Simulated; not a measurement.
# B₂H (quartet): correlated methods under varied settings

Aim: run B₂H (quartet) at one geometry under a spread of methods, basis sets, frozen cores, active spaces and options, and see what each costs and gives.

Computed with an electronic-structure code, Gaussian basis. Level: the settings change from run to run.

## (1) What is computed

The geometry is a PBE0/def2-TZVP stationary point (not a proven minimum).

3 atoms, charge 0, spin multiplicity 4.

Atoms are counted from 1 here; the program's logs count them from 0.

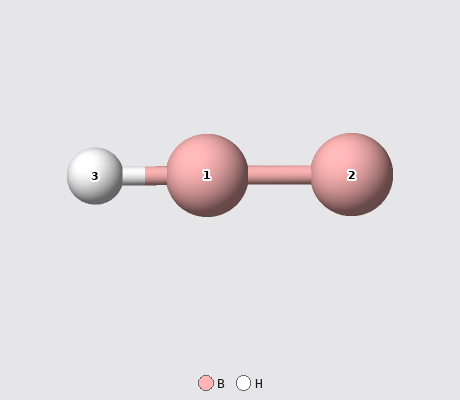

The geometry (boron pink, hydrogen white); atoms are numbered from 1 in the order of the file.

Coordinates:

```xyz
3
B2H
B     0.00000    0.00000    0.11406
B     0.00000    0.00000   -1.40637
H     0.00000    0.00000    1.29231
```

## (2) HF/def2-SVPD

Input file in.yaml:

```yaml
crystal:
  periodic: [false, false, false]
  atoms:
    - {symbol: B, position_ang: [0.000000, 0.000000, 0.114060]}
    - {symbol: B, position_ang: [0.000000, 0.000000, -1.406367]}
    - {symbol: H, position_ang: [0.000000, 0.000000, 1.292307]}
basis:
  gaussian: {orbitals: def2-SVPD}
magnetization: {spin_polarized: false, initial_magnetization: 3}
hamiltonian: {xc: hf}
output: {orbitals: {seedname: orbitals}}
```

The run is started by

```
$ dft run in.yaml --threads 1 --pin off --events-out ev --progress --plain --max-ram 2393MiB
```

Log:

```text
Functional definition: HF
  name "HF"
  cite "Fock, Z. Phys. 61, 126 (1930) doi:10.1007/BF01340294"
  parent pbe
  exchange = exact_x
  correlation = 0
484 factors; their error is unknown
mean field evaluation 1: about -1352.3076 eV, gradient 1.0e1 eV
mean field evaluation 2: about -1353.5429 eV, gradient 3.9e0 eV
mean field evaluation 4: about -1353.7861 eV, gradient 6.9e-1 eV
mean field evaluation 8: about -1353.7943 eV, gradient 1.4e-1 eV
mean field -1353.81485910 eV, -49.7517784234 hartree, gradient 4.0e-5 eV, S^2 3.750000; 0 other end points of the search recorded, 0 dependent functions left out
reference -1353.81485910 eV, -49.7517784234 hartree; 7, 4 occupied and 41, 44 virtual orbitals, 484 factors
Total energy: -1353.81485910 eV, -49.7517784234 hartree
```

Wall time 0.12 s (1 thread of Intel Xeon 6975P-C, shared host).

## (3) CCSD(T) on UHF/def2-SVP

Input file in.yaml:

```yaml
crystal:
  periodic: [false, false, false]
  atoms:
    - {symbol: B, position_ang: [0.000000, 0.000000, 0.114060]}
    - {symbol: B, position_ang: [0.000000, 0.000000, -1.406367]}
    - {symbol: H, position_ang: [0.000000, 0.000000, 1.292307]}
basis:
  gaussian: {orbitals: def2-SVP}
magnetization: {spin_polarized: true, initial_magnetization: 3}
correlation: {method: ccsd_t, electrons: outside_noble_gas}
scf: {lower_state_search: off}
```

The command is unchanged.

Log (excerpt; [...] marks lines left out):

```text
Functional definition: HF
  name "HF"
  cite "Fock, Z. Phys. 61, 126 (1930) doi:10.1007/BF01340294"
  parent pbe
[...]
341 factors; integrals over basis functions are off by at most 1.3e-3 eV
[...]
mean field -1353.82612200 eV, -49.7521923274 hartree, gradient 9.5e-7 eV, S^2 3.754697; 0 other end points of the search recorded, 0 dependent functions left out
2 core orbitals not correlated: weight in the atoms' cores, before any rotation towards them, 1.000 or more for the frozen orbitals, at most 0.000 for the correlated occupied ones
reference -1353.82612200 eV, -49.7521923274 hartree; 5, 2 occupied and 26, 29 virtual orbitals, 341 factors
second order -2.76168806 eV of doubles, -0.00000000 eV of singles
cycle   1  -3.23284295 eV  change   -4.7e-1 eV  update   5.5e-2
[...]
cycle  10  -3.43115334 eV  change   -2.9e-6 eV  update   3.1e-6
perturbative correction -0.11037922 eV, -0.0040563615 hartree
Total energy: -1357.36765456 eV, -49.8823412483 hartree
Checks for a lower state left out: stability, starts, cluster_reference, orbital_swaps, neighbouring_geometries, increment
```

Wall time 0.36 s (1 thread of Intel Xeon 6975P-C, shared host).

From the report: ⟨S²⟩ of the determinant 3.755 (pure quartet: 3.75); correlation -3.5415 eV; T1 0.021; largest double amplitude 0.08.

## (4) CCSDT/6-31++G**

Input file in.yaml:

```yaml
crystal:
  periodic: [false, false, false]
  atoms:
    - {symbol: B, position_ang: [0.000000, 0.000000, 0.114060]}
    - {symbol: B, position_ang: [0.000000, 0.000000, -1.406367]}
    - {symbol: H, position_ang: [0.000000, 0.000000, 1.292307]}
basis:
  gaussian: {orbitals: "6-31++G**", fitting: {mean_field: def2-universal-jkfit}}
magnetization: {spin_polarized: false, initial_magnetization: 3}
hamiltonian: {xc: {name: PBE0}}
correlation: {method: ccsdt, electrons: valence}
```

The command is unchanged.

Log (excerpt; [...] marks lines left out):

```text
Functional definition: PBE0
  name "PBE0"
  cite "Adamo & Barone, J. Chem. Phys. 110, 6158 (1999) doi:10.1063/1.478522"
  cite "Perdew, Burke & Ernzerhof, Phys. Rev. Lett. 77, 3865 (1996) doi:10.1103/PhysRevLett.77.3865"
  parent pbe
[...]
168 factors; integrals over basis functions are off by at most 2.1e-1 eV
[...]
mean field -1361.15230213 eV, -50.0214244810 hartree, gradient 8.8e-7 eV, S^2 3.750000; 0 other end points of the search recorded, 0 dependent functions left out
2 core orbitals not correlated: weight in the atoms' cores, before any rotation towards them, 1.000 or more for the frozen orbitals, at most 0.000 for the correlated occupied ones
reference -1354.78593196 eV, -49.7874646927 hartree; 5, 2 occupied and 37, 40 virtual orbitals, 168 factors
second order -3.00175359 eV of doubles, -0.11632606 eV of singles
cycle   1  -3.49224863 eV  change   -3.8e-1 eV  update   5.6e-2
[...]
cycle  16  -3.79181801 eV  change    1.9e-7 eV  update   1.4e-7
Total energy: -1358.57774997 eV, -49.9268114344 hartree
```

It took 3.4 s on 1 thread of Intel Xeon 6975P-C, shared host.

From the report: correlation -3.7918 eV; T1 0.013; largest double amplitude 0.06. The orbitals are Kohn-Sham ones, so correlation energy and T1 don't compare with those on Hartree-Fock orbitals.

## (5) BCCD on UHF/def2-SVPD

Input file in.yaml:

```yaml
crystal:
  periodic: [false, false, false]
  atoms:
    - {symbol: B, position_ang: [0.000000, 0.000000, 0.114060]}
    - {symbol: B, position_ang: [0.000000, 0.000000, -1.406367]}
    - {symbol: H, position_ang: [0.000000, 0.000000, 1.292307]}
basis:
  gaussian: {orbitals: def2-SVPD}
magnetization: {spin_polarized: true, initial_magnetization: 3}
correlation: {method: bccd, electrons: all}
scf: {lower_state_search: off}
output: {forces: true}
```

Same command.

Log (excerpt; [...] marks lines left out):

```text
Functional definition: HF
  name "HF"
  cite "Fock, Z. Phys. 61, 126 (1930) doi:10.1007/BF01340294"
  parent pbe
[...]
479 factors; integrals over basis functions are off by at most 1.3e-3 eV
[...]
mean field -1353.85362363 eV, -49.7532029933 hartree, gradient 1.2e-6 eV, S^2 3.754812; 0 other end points of the search recorded, 0 dependent functions left out
reference -1353.85362363 eV, -49.7532029933 hartree; 7, 4 occupied and 41, 44 virtual orbitals, 479 factors
second order -2.97678622 eV of doubles, -0.00000000 eV of singles
cycle   1  -3.46478937 eV  change   -4.9e-1 eV  update   5.6e-2
[...]
cycle  12  -3.64852264 eV  change    1.5e-7 eV  update   4.1e-7
[...]
Total energy: -1357.50214627 eV, -49.8872837272 hartree
Atom 0 at     0.000000     0.000000     0.114060 Å, force     0.000000     0.000000     0.433782 eV/Å
Atom 1 at     0.000000     0.000000    -1.406367 Å, force    -0.000000     0.000000    -0.666224 eV/Å
Atom 2 at     0.000000     0.000000     1.292307 Å, force     0.000000    -0.000000     0.232442 eV/Å
Dipole moment:    -0.000000    -0.000000     0.134112 e Å
Checks for a lower state left out: starts, cluster_reference, orbital_swaps, neighbouring_geometries, increment
```

Wall time 4.4 s (1 thread of Intel Xeon 6975P-C, shared host); peak memory 0.25 GiB.

From the report: ⟨S²⟩ of the determinant 3.755 (pure quartet: 3.75); correlation -3.6485 eV; largest double amplitude 0.07.

## (6) BCCD on UHF/def2-mTZVP

Edit in.yaml of step 5 so:

```diff
@@ -7,6 +7,4 @@
 basis:
-  gaussian: {orbitals: def2-SVPD}
+  gaussian: {orbitals: def2-mTZVP}
 magnetization: {spin_polarized: true, initial_magnetization: 3}
 correlation: {method: bccd, electrons: all}
-scf: {lower_state_search: off}
-output: {forces: true}
```

The command is unchanged.

Log (excerpt; [...] marks lines left out):

```text
Functional definition: HF
  name "HF"
  cite "Fock, Z. Phys. 61, 126 (1930) doi:10.1007/BF01340294"
  parent pbe
[...]
387 factors; integrals over basis functions are off by at most 9.6e-4 eV
[...]
mean field -1355.25067145 eV, -49.8045435541 hartree, gradient 4.8e-6 eV, S^2 3.755113; 0 other end points of the search recorded, 0 dependent functions left out
reference -1355.25067145 eV, -49.8045435541 hartree; 7, 4 occupied and 34, 37 virtual orbitals, 387 factors
second order -3.49940113 eV of doubles, -0.00000000 eV of singles
cycle   1  -3.98077797 eV  change   -4.8e-1 eV  update   5.5e-2
[...]
cycle  10  -4.16738484 eV  change   -6.1e-7 eV  update   4.7e-6
Total energy: -1359.41805630 eV, -49.9576921224 hartree
```

Wall time 0.78 s (1 thread of Intel Xeon 6975P-C, shared host).

From the report: ⟨S²⟩ of the determinant 3.755 (pure quartet: 3.75); correlation -4.1674 eV; largest double amplitude 0.07.

## (7) CCSD on ROHF/6-31++G**

Input file in.yaml:

```yaml
crystal:
  periodic: [false, false, false]
  atoms:
    - {symbol: B, position_ang: [0.000000, 0.000000, 0.114060]}
    - {symbol: B, position_ang: [0.000000, 0.000000, -1.406367]}
    - {symbol: H, position_ang: [0.000000, 0.000000, 1.292307]}
basis:
  gaussian: {orbitals: "6-31++G**"}
magnetization: {spin_polarized: false, initial_magnetization: 3}
correlation: {method: ccsd, electrons: outside_noble_gas}
output: {forces: true}
```

Launched as before.

Log (excerpt; [...] marks lines left out):

```text
Functional definition: HF
  name "HF"
  cite "Fock, Z. Phys. 61, 126 (1930) doi:10.1007/BF01340294"
  parent pbe
[...]
387 factors; integrals over basis functions are off by at most 1.0e-3 eV
[...]
mean field -1354.96560237 eV, -49.7940674586 hartree, gradient 9.9e-6 eV, S^2 3.750000; 0 other end points of the search recorded, 0 dependent functions left out
2 core orbitals not correlated: weight in the atoms' cores, before any rotation towards them, 1.000 or more for the frozen orbitals, at most 0.000 for the correlated occupied ones
reference -1354.96560237 eV, -49.7940674586 hartree; 5, 2 occupied and 37, 40 virtual orbitals, 387 factors
second order -2.84552231 eV of doubles, -0.02266306 eV of singles
cycle   1  -3.30849092 eV  change   -4.4e-1 eV  update   5.5e-2
[...]
cycle  12  -3.50428869 eV  change   -1.2e-7 eV  update   5.5e-7
[...]
Total energy: -1358.46989107 eV, -49.9228476927 hartree
Atom 0 at     0.000000     0.000000     0.114060 Å, force     0.000000     0.000000     0.377395 eV/Å
Atom 1 at     0.000000     0.000000    -1.406367 Å, force    -0.000000     0.000000    -0.245772 eV/Å
Atom 2 at     0.000000     0.000000     1.292307 Å, force     0.000000    -0.000000    -0.131623 eV/Å
Dipole moment:    -0.000000     0.000000     0.137349 e Å
```

Wall time 1.6 s (1 thread of Intel Xeon 6975P-C, shared host).

From the report: correlation -3.5043 eV; T1 0.023; largest double amplitude 0.05.

## (8) MRCISD+Q(3,7)/STO-3G

Edit in.yaml of step 7 so:

```diff
@@ -7,5 +7,4 @@
 basis:
-  gaussian: {orbitals: "6-31++G**"}
+  gaussian: {orbitals: STO-3G}
 magnetization: {spin_polarized: false, initial_magnetization: 3}
-correlation: {method: ccsd, electrons: outside_noble_gas}
-output: {forces: true}
+correlation: {method: fic_mrcisd_q, electrons: valence, active_space: {window: {electrons: 3, orbitals: 7}, states: [{multiplicity: 4, weights: [0.5, 1, 1]}]}}
```

Launched as before.

Log (excerpt; [...] marks lines left out):

```text
Functional definition: HF
  name "HF"
  cite "Fock, Z. Phys. 61, 126 (1930) doi:10.1007/BF01340294"
  parent pbe
[...]
167 factors; integrals over basis functions are off by at most 3.6e-8 eV
[...]
mean field -1336.24755882 eV, -49.1061920455 hartree, gradient 7.5e-6 eV, S^2 3.750000; 2 other end points of the search recorded, 0 dependent functions left out
reference -1336.24755882 eV, -49.1061920455 hartree; 7, 4 occupied and 4, 7 virtual orbitals, 167 factors
state -1336.85870951 eV, -49.1286514193 hartree
state -1331.89371835 eV, -48.9461913594 hartree
state -1331.89371835 eV, -48.9461913594 hartree
contracted CI cycle   1: correlation 0.00000000 eV, 0.0000000000 hartree, residual 7.61e0 eV
contracted CI cycle   2: correlation -1.37384569 eV, -0.0504878981 hartree, residual 1.77e0 eV
contracted CI cycle   3: correlation -1.45574112 eV, -0.0534974993 hartree, residual 3.03e-1 eV
[...]
contracted CI cycle   7: correlation -1.21511136 eV, -0.0446545187 hartree, residual 1.10e-3 eV
contracted CI cycle   1: correlation 0.00000000 eV, 0.0000000000 hartree, residual 6.68e0 eV
contracted CI cycle   2: correlation -1.18495397 eV, -0.0435462554 hartree, residual 1.02e0 eV
contracted CI cycle   3: correlation -1.21328375 eV, -0.0445873552 hartree, residual 2.26e-1 eV
contracted CI cycle   4: correlation -1.21499073 eV, -0.0446500858 hartree, residual 6.75e-2 eV
contracted CI cycle   5: correlation -1.21510594 eV, -0.0446543198 hartree, residual 1.32e-2 eV
contracted CI cycle   6: correlation -1.21511091 eV, -0.0446545025 hartree, residual 3.74e-3 eV
contracted CI cycle   7: correlation -1.21511136 eV, -0.0446545187 hartree, residual 1.10e-3 eV
state -1331.89371835 eV, -48.9461913594 hartree; corrected -1333.15781643 eV, -48.9926461070 hartree
state -1331.89371835 eV, -48.9461913594 hartree; corrected -1333.15781643 eV, -48.9926461070 hartree
Total energy: -1334.20321408 eV, -49.0310637620 hartree
```

It took 0.75 s on 1 thread of Intel Xeon 6975P-C, shared host.

From the report: 12 determinants; active occupations (of the averaged states) 1.00, 0.59, 0.59, 0.41, 0.41, 0.00, 0.00.

## (9) CCSD on ROHF/6-31G

Input file in.yaml:

```yaml
crystal:
  periodic: [false, false, false]
  atoms:
    - {symbol: B, position_ang: [0.000000, 0.000000, 0.114060]}
    - {symbol: B, position_ang: [0.000000, 0.000000, -1.406367]}
    - {symbol: H, position_ang: [0.000000, 0.000000, 1.292307]}
basis:
  gaussian: {orbitals: 6-31G}
magnetization: {spin_polarized: false, initial_magnetization: 3}
correlation: {method: ccsd, electrons: outside_noble_gas}
output: {forces: true}
```

Launched as before.

Log (excerpt; [...] marks lines left out):

```text
Functional definition: HF
  name "HF"
  cite "Fock, Z. Phys. 61, 126 (1930) doi:10.1007/BF01340294"
  parent pbe
[...]
284 factors; integrals over basis functions are off by at most 2.3e-4 eV
[...]
mean field -1354.51606516 eV, -49.7775472708 hartree, gradient 1.7e-6 eV, S^2 3.750000; 0 other end points of the search recorded, 0 dependent functions left out
2 core orbitals not correlated: weight in the atoms' cores, before any rotation towards them, 1.000 or more for the frozen orbitals, at most 0.000 for the correlated occupied ones
reference -1354.51606516 eV, -49.7775472708 hartree; 5, 2 occupied and 13, 16 virtual orbitals, 284 factors
second order -1.74121974 eV of doubles, -0.02099126 eV of singles
cycle   1  -2.12703558 eV  change   -3.6e-1 eV  update   5.4e-2
[...]
cycle  11  -2.32156069 eV  change   -4.3e-7 eV  update   9.9e-7
[...]
Total energy: -1356.83762586 eV, -49.8628630526 hartree
Atom 0 at     0.000000     0.000000     0.114060 Å, force    -0.000000    -0.000000     0.682598 eV/Å
Atom 1 at     0.000000     0.000000    -1.406367 Å, force     0.000000     0.000000    -0.986823 eV/Å
Atom 2 at     0.000000     0.000000     1.292307 Å, force    -0.000000    -0.000000     0.304225 eV/Å
Dipole moment:    -0.000000    -0.000000     0.107745 e Å
```

Run time: 0.36 s. Hardware: 1 thread of Intel Xeon 6975P-C, shared host.

From the report: correlation -2.3216 eV; T1 0.021; largest double amplitude 0.10.

## (10) MP2 on ROHF/def2-mTZVP

Edit in.yaml of step 9 so:

```diff
@@ -7,5 +7,4 @@
 basis:
-  gaussian: {orbitals: 6-31G}
+  gaussian: {orbitals: def2-mTZVP}
 magnetization: {spin_polarized: false, initial_magnetization: 3}
-correlation: {method: ccsd, electrons: outside_noble_gas}
-output: {forces: true}
+correlation: {method: mp2, electrons: outside_noble_gas}
```

The command is unchanged.

Log:

```text
Functional definition: HF
  name "HF"
  cite "Fock, Z. Phys. 61, 126 (1930) doi:10.1007/BF01340294"
  parent pbe
  exchange = exact_x
  correlation = 0
387 factors; integrals over basis functions are off by at most 9.6e-4 eV
mean field evaluation 1: about -1353.5954 eV, gradient 1.1e1 eV
mean field evaluation 2: about -1353.6108 eV, gradient 1.1e1 eV
mean field evaluation 4: about -1355.1629 eV, gradient 1.2e0 eV
mean field evaluation 8: about -1355.2089 eV, gradient 3.7e-3 eV
mean field -1355.20893683 eV, -49.8030098349 hartree, gradient 2.8e-6 eV, S^2 3.750000; 0 other end points of the search recorded, 0 dependent functions left out
mean field evaluation 16: about -1353.7446 eV, gradient 9.5e0 eV
2 core orbitals not correlated: weight in the atoms' cores, before any rotation towards them, 1.000 or more for the frozen orbitals, at most 0.000 for the correlated occupied ones
reference -1355.20893683 eV, -49.8030098349 hartree; 5, 2 occupied and 34, 37 virtual orbitals, 387 factors
second order -2.67493491 eV of doubles, -0.02254182 eV of singles
Total energy: -1357.90641357 eV, -49.9021402766 hartree
```

It took 0.18 s on 1 thread of Intel Xeon 6975P-C, shared host.

## (11) All runs side by side

```tsv
level	correlated	functions	energy (eV)	time
HF/def2-SVPD		48	-1353.8149	0.12 s
CCSD(T) on UHF/def2-SVP	outside noble gas	33	-1357.3677	0.36 s
CCSDT/6-31++G** (on PBE0 orbitals)	valence	44	-1358.5777	3.4 s
BCCD on UHF/def2-SVPD	all	48	-1357.5021	4.4 s
BCCD on UHF/def2-mTZVP	all	41	-1359.4181	0.78 s
CCSD on ROHF/6-31++G**	outside noble gas	44	-1358.4699	1.6 s
MRCISD+Q(3,7)/STO-3G (mean of several states)	valence	11	-1334.2032	0.75 s
CCSD on ROHF/6-31G	outside noble gas	20	-1356.8376	0.36 s
MP2 on ROHF/def2-mTZVP	outside noble gas	41	-1357.9064	0.18 s
```

## (12) What came out

```
quantity                         value
    runs                             9
quickest          HF/def2-SVPD, 0.12 s
 slowest  BCCD on UHF/def2-SVPD, 4.4 s
```

**Reading.** Total energies in different bases, with other cores or another treatment of relativity can't be set against each other. BCCD on UHF/def2-SVPD took 37 times as long as HF/def2-SVPD; the jobs differ in more than the method.
